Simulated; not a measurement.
# The cluster Cu3Cl3+ (doublet): reading failed and doubtful runs

2 inputs were typed for the cluster Cu3Cl3+ (doublet). Each is run as it stands; the log then has to tell whether the result can be used.

Program: an electronic-structure code, Gaussian basis. Level of theory: the settings change from run to run. These are calculated values, not measurements.

4 further runs of the same task are left out: 1 that didn't finish, 3 set aside as unsound or not needed. Runs told in other sessions of the task aren't counted.

### Step 1. The molecule

The geometry comes from an earlier relaxation with r2SCAN-D4/def2-SVP; it is a stationary point.

6 atoms, charge 1, spin multiplicity 2.

Atoms are counted from 1 here; the program's logs count them from 0.

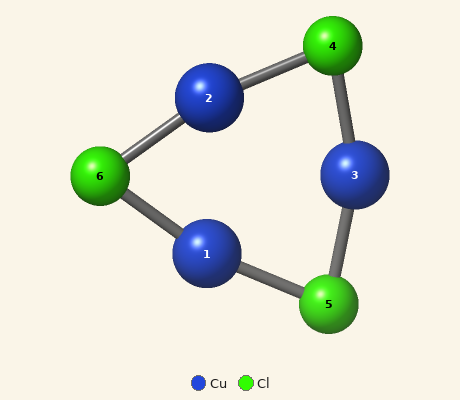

The geometry (copper blue, chlorine green); atoms are numbered from 1 in the order of the file.

Coordinates:

```xyz
6
charge 1, multiplicity 2
Cu   -0.1312   -0.2258    1.4838
Cu    0.4690    1.3488   -0.4768
Cu   -0.3505   -1.1816   -1.0572
Cl    0.2242    0.4132   -2.4244
Cl   -0.7584   -2.2006    0.8239
Cl    0.5467    1.8461    1.6508
```

### Step 2. Try 1

in.yaml

```yaml
crystal:
  periodic: [false, false, false]
  atoms:
    - {symbol: Cu, position_ang: [-0.163946, -0.282266, 1.854706]}
    - {symbol: Cu, position_ang: [0.586288, 1.685953, -0.595950]}
    - {symbol: Cu, position_ang: [-0.438116, -1.477050, -1.321461]}
    - {symbol: Cl, position_ang: [0.280294, 0.516511, -3.030554]}
    - {symbol: Cl, position_ang: [-0.947950, -2.750759, 1.029815]}
    - {symbol: Cl, position_ang: [0.683430, 2.307600, 2.063444]}
basis:
  gaussian: {orbitals: def2-TZVP, final_grid: {core_spheres: 20, valence_spheres: 16, degree: 47}}
total_charge: 1
magnetization: {spin_polarized: false, initial_magnetization: 1}
hamiltonian: {xc: {name: PBE}}
scf: {lower_state_search: light}
```

Started as:

```
> dft run in.yaml --threads 4 --pin off --events-out ev --progress --plain --max-ram 4787MiB
```

The program printed:

```text
Functional definition: PBE
  name "PBE"
  cite "Perdew, Burke & Ernzerhof, Phys. Rev. Lett. 77, 3865 (1996) doi:10.1103/PhysRevLett.77.3865"
  parent pbe
  parameter kappa = 0.804
  parameter beta = 0.06672455060314922
  exchange = pbe_x(kappa = kappa, mu = beta*pi^2/3)
  correlation = pbe_c(beta = beta)
2127 factors; their error is unknown
mean field evaluation 1: about -171425.1983 eV, gradient 1.7e2 eV
mean field evaluation 2: about -169257.4332 eV, gradient 1.1e3 eV
mean field evaluation 4: about -170869.0104 eV, gradient 4.9e2 eV
mean field evaluation 8: about -171450.9983 eV, gradient 2.0e1 eV
mean field evaluation 16: about -171451.8166 eV, gradient 2.1e-1 eV
mean field evaluation 32: about -171451.7588 eV, gradient 3.4e-5 eV
mean field evaluation 64: about -171387.7148 eV, gradient 1.2e2 eV
mean field evaluation 96: about -171386.6852 eV, gradient 9.4e1 eV
mean field evaluation 128: about -171361.2877 eV, gradient 1.1e2 eV
mean field evaluation 160: about -171374.6528 eV, gradient 7.5e1 eV
mean field evaluation 192: about -171411.4845 eV, gradient 5.0e1 eV
mean field evaluation 224: about -171393.7825 eV, gradient 5.5e1 eV
mean field evaluation 256: about -171412.3311 eV, gradient 5.3e1 eV
mean field evaluation 288: about -171394.4785 eV, gradient 5.9e1 eV
mean field evaluation 320: about -171364.6670 eV, gradient 9.6e1 eV
mean field evaluation 352: about -171299.7357 eV, gradient 1.8e2 eV
mean field evaluation 384: about -171333.4675 eV, gradient 1.4e2 eV
mean field evaluation 416: about -171451.7650 eV, gradient 6.9e-2 eV
mean field evaluation 448: about -171434.0723 eV, gradient 8.3e1 eV
mean field evaluation 480: about -171451.7557 eV, gradient 1.5e-1 eV
mean field evaluation 512: about -171451.7582 eV, gradient 2.5e-1 eV
Error: SIGTERM received: run cancelled behind 525 evaluations of the mean field
```

Wall time 4 min (4 threads of Arm Neoverse V2, shared host).

Diagnosis: The job was cancelled at its limit on wall time, after 525 evaluations of the mean field. What it printed up to there is unfinished. The size of the job: 6 atoms, 246 basis functions. Fix: restart with a longer limit. Its coordinates are also moved off the relaxed structure.

### Step 3. Try 2

in.yaml

```yaml
crystal:
  periodic: [false, false, false]
  atoms:
    - {symbol: Cu, position_ang: [-0.188227, -0.155928, 1.299587]}
    - {symbol: Cu, position_ang: [0.571727, 1.368241, -0.551733]}
    - {symbol: Cu, position_ang: [-0.374737, -1.213342, -0.938289]}
    - {symbol: Cl, position_ang: [0.138024, 0.583493, -2.374524]}
    - {symbol: Cl, position_ang: [-0.700161, -2.256672, 0.715177]}
    - {symbol: Cl, position_ang: [0.551647, 1.870654, 1.579501]}
basis:
  gaussian: {orbitals: def2-TZVPPP}
total_charge: 1
magnetization: {spin_polarized: true, initial_magnetization: 1}
hamiltonian: {xc: {name: HSE06}, dispersion: d3bjatm}
accuracy: high
scf: {omitted_lower_state_checks: [starts]}
output: {forces: true}
```

The command is unchanged.

The program printed:

```text
Error: <dir> can't be read: No such file or directory (os error 2)
```

It took 0.05 s on 4 threads of Arm Neoverse V2, shared host.

Diagnosis: The program refused the input before any cycle. The line that matters: «<dir> can't be read: No such file or directory (os error 2)» The program finds no basis under the name given. The cure: name a listed orbital basis. Its coordinates are also moved off the relaxed structure.

### Step 4. Summary

```tsv
try	level	ended	cause	time
1	PBE/def2-TZVP	timeout	the time limit	4 min
2	HSE06/def2-TZVPPP	refused	the program finds no basis under the name given	0.05 s
```

1 timeout, 1 refused. A refusal costs next to no computing time.
